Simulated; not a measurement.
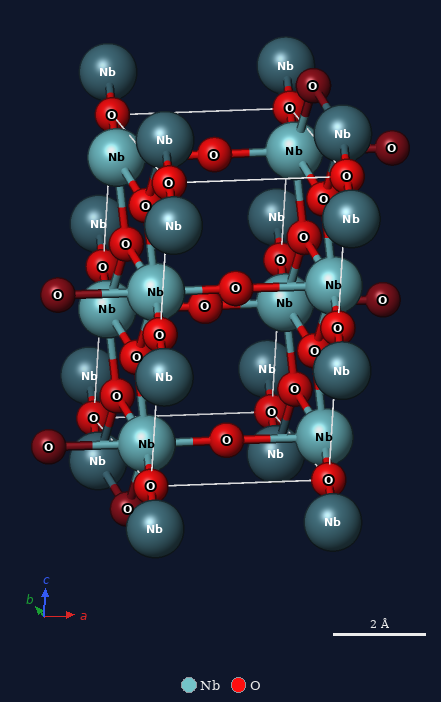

Fig. 1: The structure (ball-and-stick view of the cell of the calculation, seen slightly off an axis; neighbours outside the cell are drawn fainter). An atom can appear more than once, as a periodic image.

## Single-point calculation of Nb$_{2}$O$_{5}$

- system: Nb$_{2}$O$_{5}$ (C2/m, 14 atoms in the cell)
- method: DFT PBEsol, scalar-relativistic, plane waves, PAW, no spin polarisation

The structure derives from a Materials Project entry. It belongs to a series of runs on one base structure; here: the relaxed cell repeated 2 times.

## The input
```yaml
crystal:
  lattice:
    - [-0.0519054324, 0.0, 3.9579913988]
    - [6.4340886046, -1.9102044679, 0.0101819133]
    - [0.0, 7.6408178716, 0.0]
  atoms:
    - { symbol: Nb, position: [0.9376219941, 0.706755961, 0.9266889903] }
    - { symbol: Nb, position: [0.9376219941, 0.706755961, 0.4266889903] }
    - { symbol: Nb, position: [0.0623780059, 0.293244039, 0.5733110097] }
    - { symbol: Nb, position: [0.0623780059, 0.293244039, 0.0733110097] }
    - { symbol: O, position: [0.4867474186, 0.7022847541, 0.9255711885] }
    - { symbol: O, position: [0.4867474186, 0.7022847541, 0.4255711885] }
    - { symbol: O, position: [0.5132525814, 0.2977152459, 0.5744288115] }
    - { symbol: O, position: [0.5132525814, 0.2977152459, 0.0744288115] }
    - { symbol: O, position: [0.0, 0.0, 0.5] }
    - { symbol: O, position: [0.0, 0.0, 0.0] }
    - { symbol: O, position: [0.0037574698, 0.3696903174, 0.8424225794] }
    - { symbol: O, position: [0.0037574698, 0.3696903174, 0.3424225794] }
    - { symbol: O, position: [0.9962425302, 0.6303096826, 0.6575774206] }
    - { symbol: O, position: [0.9962425302, 0.6303096826, 0.1575774206] }
basis:
  ecutwfc: 420
kpoints:
  mp_grid: { grid: [6, 4, 4] }
hamiltonian:
  xc: pbesol
scf:
  occupations: { method: gaussian, width: 0.05 }
output:
  forces: true
  stress: true
  eigenvalues: true
```

Hardware: 2 threads of AMD EPYC (Zen 5), 32 GiB of memory available, shared host.

Launched with:
```bash
dft run input.yaml --threads 2 --pin off --max-ram 5120MiB --backend cpu --events-out ev --progress --plain --runs-dir out
```

## Output
```
Engine: dft, x86_64-unknown-linux-gnu
Pseudopotentials: kind: paw
Pseudopotential: Nb, paw, valence charge 13, recommended cutoff 420 eV (normal), Nb.paw
Pseudopotential: O, paw, valence charge 6, recommended cutoff 420 eV (normal), O.paw
Functional definition: PBEsol
  exchange = pbesol_x
  correlation = pbesol_c
Crystal: 14 atoms, lattice volume = 194.586 Å³
Basis set: ecut = 420 eV, 3827 PW (Γ), exchange–correlation on 54×90×108 points (8 copies of the dense FFT grid, shifted against one another)
Bands: 70, of which v1, the nominal top of the filled ones, is band 56 counted from 1 (55 counted from 0)
Symmetry: 4 space group operations
Space group: C2/m (ITA 12), of the structure as read, at distance tolerance 5.8e-5 Å
k-points: 52 of 96
Non-local potential: Nb, projectors of the file, l = 0: 3, l = 1: 2, l = 2: 2, l = 3: 1
Non-local potential: O, projectors of the file, l = 0: 2, l = 1: 2, l = 2: 1
PAW form: soft (Blöchl's): semilocal exchange-correlation on the pseudo side does not see the compensation charge
PAW frozen core: Nb, regenerated for the run's functional, and the local potential with it (the file was generated under x = pbe(κ = 0.804, μ = 0.2195149727645171), c = pbe(β = 0.06672455060314922))
PAW frozen core: O, regenerated for the run's functional, and the local potential with it (the file was generated under x = pbe(κ = 0.804, μ = 0.2195149727645171), c = pbe(β = 0.06672455060314922))
PAW one-centre angular grid: Nb, 590 points (default); XC on 64 Gauss nodes
PAW one-centre angular grid: O, 110 points (default); XC on 64 Gauss nodes
Initial density: superposition of atomic densities (neutral atoms: chi_scale 0, normalization atom), corrected by the library's trained network
Initial wavefunctions: pseudopotential atomic-orbital guess
Functional: x = pbesol(κ = 0.804, μ = 0.12345679012345678), c = pbesol(β = 0.046)
SCF iter   1: F=—  HF=-23602.545993 eV  |F-HF|=—  |Δ(HF+E_count)|=         —  Δρ=1.80e-2  dr2=5.51e-1  ethr=1.77e-3  ⟨swp⟩=6.1  Hψ=13686  notcnv=0  defer=18
preconditioner: auto → Resta (q_TF=auto, 2.488 Å⁻¹)  ε∞=6.1  [insulator: Δε(μ)=1.940 eV  Ē_g=10.593 eV  σ=0.050 eV  W_gap=1.00  n_scr=54 (ndim 8)  ℏωp=23.8 eV  f_vac=0.161  D(μ)=0.00/eV (n_scr^D=0)  ε∞_Penn≈6.1]
SCF iter   2: F=—  HF=-23602.447685 eV  |F-HF|=—  |Δ(HF+E_count)|=   9.83e-2  Δρ=6.68e-3  dr2=8.01e-2  ethr=4.92e-4  ⟨swp⟩=2.0  Hψ=6195  notcnv=0  defer=421
SCF iter   3: F=—  HF=-23602.433490 eV  |F-HF|=—  |Δ(HF+E_count)|=   1.42e-2  Δρ=1.80e-3  dr2=4.71e-3  ethr=7.15e-5  ⟨swp⟩=2.0  Hψ=5157  notcnv=0  defer=161
automatic band count: iteration 3 solves 65 bands in place of 70: the levels show a gap, and the empty bands left out lie too high to hold charge; the band table lists the bands solved (type scf.n_extra_bands for more)
SCF iter   4: F=—  HF=-23602.433849 eV  |F-HF|=—  |Δ(HF+E_count)|=   3.59e-4  Δρ=8.56e-4  dr2=1.23e-3  ethr=4.21e-6  ⟨swp⟩=2.0  Hψ=5911  notcnv=0  defer=161
SCF iter   5: F=—  HF=-23602.433742 eV  |F-HF|=—  |Δ(HF+E_count)|=   1.07e-4  Δρ=2.33e-4  dr2=9.00e-5  ethr=1.10e-6  ⟨swp⟩=2.0  Hψ=5296  notcnv=0  defer=161
SCF iter   6: F=—  HF=-23602.433681 eV  |F-HF|=—  |Δ(HF+E_count)|=   6.11e-5  Δρ=9.18e-5  dr2=1.87e-5  ethr=8.03e-8  ⟨swp⟩=2.0  Hψ=5037  notcnv=0  defer=161
SCF iter   7: F=—  HF=-23602.433682 eV  |F-HF|=—  |Δ(HF+E_count)|=   1.17e-6  Δρ=4.44e-5  dr2=5.03e-6  ethr=1.67e-8  ⟨swp⟩=2.0  Hψ=5097  notcnv=0  defer=161
SCF iter   8: F=—  HF=-23602.433683 eV  |F-HF|=—  |Δ(HF+E_count)|=   1.29e-6  Δρ=1.88e-5  dr2=8.23e-7  ethr=4.49e-9  ⟨swp⟩=2.0  Hψ=5097  notcnv=0  defer=161
SCF iter   9: F=-23602.433684 eV  HF=-23602.433684 eV  |F-HF|=1.58e-7  |Δ(HF+E_count)|=   5.93e-7  Δρ=5.18e-6  dr2=8.11e-8  ethr=8.93e-11  ⟨swp⟩=7.6  Hψ=14654  notcnv=0
SCF 1 converged in 9 iterations: F = -23602.433684 eV  dr2 = 8.11e-8
  greatest PAW one-centre occupation: 0.998 electrons in one spin orbital (limit 2), on the Nb atom at site 3 (counted from 0), in its partial waves of l = 0
SCF converged after 9 iterations
Free energy (F): -23602.433684 eV
Harris-Foulkes:  -23602.433684 eV  (|F-HF|=1.58e-7)
Internal energy: -23602.433684 eV  (E = F + TS)
E sigma→0 (E₀):  -23602.433684 eV
Fermi energy:    7.448922 eV
--- Per-component energies (eV) ---
  E_band       = -961.247422
  E_kinetic    = 3319.557863
  E_local      = -9430.745267  (includes V_loc(G=0)·N_el)
  E_nonlocal   = 948.722423
  E_hartree    = 3382.225570
  E_xc         = -1422.240817
  E_vxc        = -1778.720946  (∫ρ·V_xc dr)
  E_paw        = -13588.193648  (= ΣΔE_a)
  E_vpaw       = -784.545500  (= ΣTr[D̂ρ^β])
  E_aug_tail   = 0.024408  (compensation charges beyond the density's cutoff)
  E_ewald      = -6812.891931
  E_core_change = 1.107715  (= ΣΔE_core)
  E_smearing   = -0.000000  (= −TS)
  E_closure    = -0.000000  (closes the sum)
  Σ components = -23602.433684   (vs F -23602.433684, Δ=0.00e0)
--- Forces (eV/Å), atoms counted from 1 ---
  atom   1  Nb     0.00226953    -0.00005250    -0.00228106
  atom   2  Nb     0.00226953    -0.00005250    -0.00228106
  atom   3  Nb    -0.00226953     0.00005250     0.00228106
  atom   4  Nb    -0.00226953     0.00005250     0.00228106
  atom   5  O     -0.00159629    -0.00000674     0.00250149
  atom   6  O     -0.00159629    -0.00000674     0.00250149
  atom   7  O      0.00159629     0.00000674    -0.00250149
  atom   8  O      0.00159629     0.00000674    -0.00250149
  atom   9  O      0.00000000     0.00000000     0.00000000
  atom  10  O      0.00000000     0.00000000     0.00000000
  atom  11  O     -0.00015638    -0.00007119     0.00017112
  atom  12  O     -0.00015638    -0.00007119     0.00017112
  atom  13  O      0.00015638     0.00007119    -0.00017112
  atom  14  O      0.00015638     0.00007119    -0.00017112
  max |Σ_I F_I| component: 2.17e-19 eV/Å
--- Stress (GPa, compression-positive) ---
       -0.002817      -0.000172       0.001191
       -0.000172      -0.000784       0.000167
        0.001191       0.000167      -0.014802
  P = ⅓ Tr σ = -0.0061 GPa (-0.061 kbar)
--- Band table (eV; the first three rows and the last of 52) ---
  k-point 0: bands = ["-48.2409", "-48.2249", "-48.2227", "-48.2154", "-24.7049", "-24.7009", "-24.6620", "-24.4907", "-24.4804", "-24.4627", "-24.4626", "-24.4390", "-24.4365", "-24.3838", "-24.3591", "-24.3471", "-11.4190", "-10.8275", "-10.5012", "-10.1852", "-10.1007", "-10.0143", "-10.0116", "-10.0090", "-9.9881", "-9.7986", "1.1481", "1.2354", "1.6006", "1.6712", "1.7596", "1.9204", "2.7756", "3.0524", "3.4125", "3.4599", "3.4843", "3.4936", "3.9216", "4.0190", "4.2763", "4.4184", "4.4219", "4.4808", "4.6094", "4.8412", "4.8694", "4.9196", "5.1752", "5.1857", "5.3196", "5.3636", "5.3710", "5.4199", "5.4649", "5.6743", "8.7971", "8.9222", "9.0752", "9.2921", "9.4037", "10.1848", "10.6166", "10.7154", "10.8628"]
  k-point 1: bands = ["-48.2393", "-48.2294", "-48.2194", "-48.2157", "-24.7017", "-24.6993", "-24.6289", "-24.4857", "-24.4816", "-24.4724", "-24.4652", "-24.4633", "-24.4357", "-24.3796", "-24.3729", "-24.3461", "-11.2950", "-10.7098", "-10.6523", "-10.2114", "-10.0869", "-10.0379", "-10.0305", "-10.0174", "-9.9823", "-9.8568", "0.7986", "1.3532", "1.5674", "1.6159", "2.0033", "2.1121", "2.5336", "3.2005", "3.3820", "3.5081", "3.5882", "3.7523", "3.9435", "4.0175", "4.0971", "4.4102", "4.4422", "4.5155", "4.6386", "4.7576", "4.8060", "4.8814", "5.1660", "5.1791", "5.3276", "5.4278", "5.4376", "5.4687", "5.4769", "5.5970", "8.9669", "8.9771", "9.2579", "9.2904", "9.4215", "10.0667", "10.2599", "10.3680", "10.7980"]
  k-point 2: bands = ["-48.2350", "-48.2350", "-48.2169", "-48.2169", "-24.6972", "-24.6972", "-24.5541", "-24.5541", "-24.4753", "-24.4753", "-24.4674", "-24.4674", "-24.4187", "-24.4187", "-24.3549", "-24.3549", "-10.9845", "-10.9845", "-10.4322", "-10.4322", "-10.0527", "-10.0527", "-10.0464", "-10.0464", "-9.9368", "-9.9368", "0.9082", "0.9082", "1.5430", "1.5430", "2.2647", "2.2647", "3.0440", "3.0440", "3.2998", "3.2998", "3.7180", "3.7180", "3.9653", "3.9653", "4.2684", "4.2684", "4.4824", "4.4824", "4.7219", "4.7219", "4.8695", "4.8695", "5.1746", "5.1746", "5.4046", "5.4046", "5.4650", "5.4650", "5.5032", "5.5032", "9.0818", "9.0818", "9.3979", "9.3979", "9.7744", "9.7744", "9.8406", "9.8406", "10.7233"]
  k-point 51: bands = ["-48.2311", "-48.2311", "-48.2163", "-48.2163", "-24.6473", "-24.6473", "-24.6170", "-24.6170", "-24.5886", "-24.5886", "-24.5598", "-24.5598", "-24.4299", "-24.4299", "-24.3858", "-24.3858", "-10.7617", "-10.7617", "-10.4873", "-10.4873", "-10.0018", "-10.0018", "-8.9101", "-8.9101", "-8.8205", "-8.8205", "0.7665", "0.7665", "1.0951", "1.0951", "1.3159", "1.3159", "1.3416", "1.3416", "2.0341", "2.0341", "2.2658", "2.2658", "2.7171", "2.7171", "3.3456", "3.3456", "3.6955", "3.6955", "3.8372", "3.8372", "4.1783", "4.1783", "4.7198", "4.7198", "5.7364", "5.7364", "5.8604", "5.8604", "6.2185", "6.2185", "9.3001", "9.3001", "10.5265", "10.5265", "11.2131", "11.2131", "11.5709", "11.5709", "11.7128"]
```

## Key numbers

```json
{"quantity": "outcome", "value": "converged"}
{"quantity": "space group (tolerance 0.01 Å)", "value": "C2/m (12)"}
{"quantity": "electrons treated", "value": "112"}
{"quantity": "free energy", "value": "−23602.4337 eV"}
{"quantity": "Fermi energy", "value": "7.449 eV"}
{"quantity": "gap on the k-point mesh", "value": "2.17 eV"}
{"quantity": "pressure", "value": "−0.01 GPa"}
{"quantity": "largest force (length of the vector)", "value": "0.003 eV/Å"}
{"quantity": "wall time", "value": "6.2 s (CPU time 12 s)"}
{"quantity": "peak memory", "value": "0.85 GiB"}
```
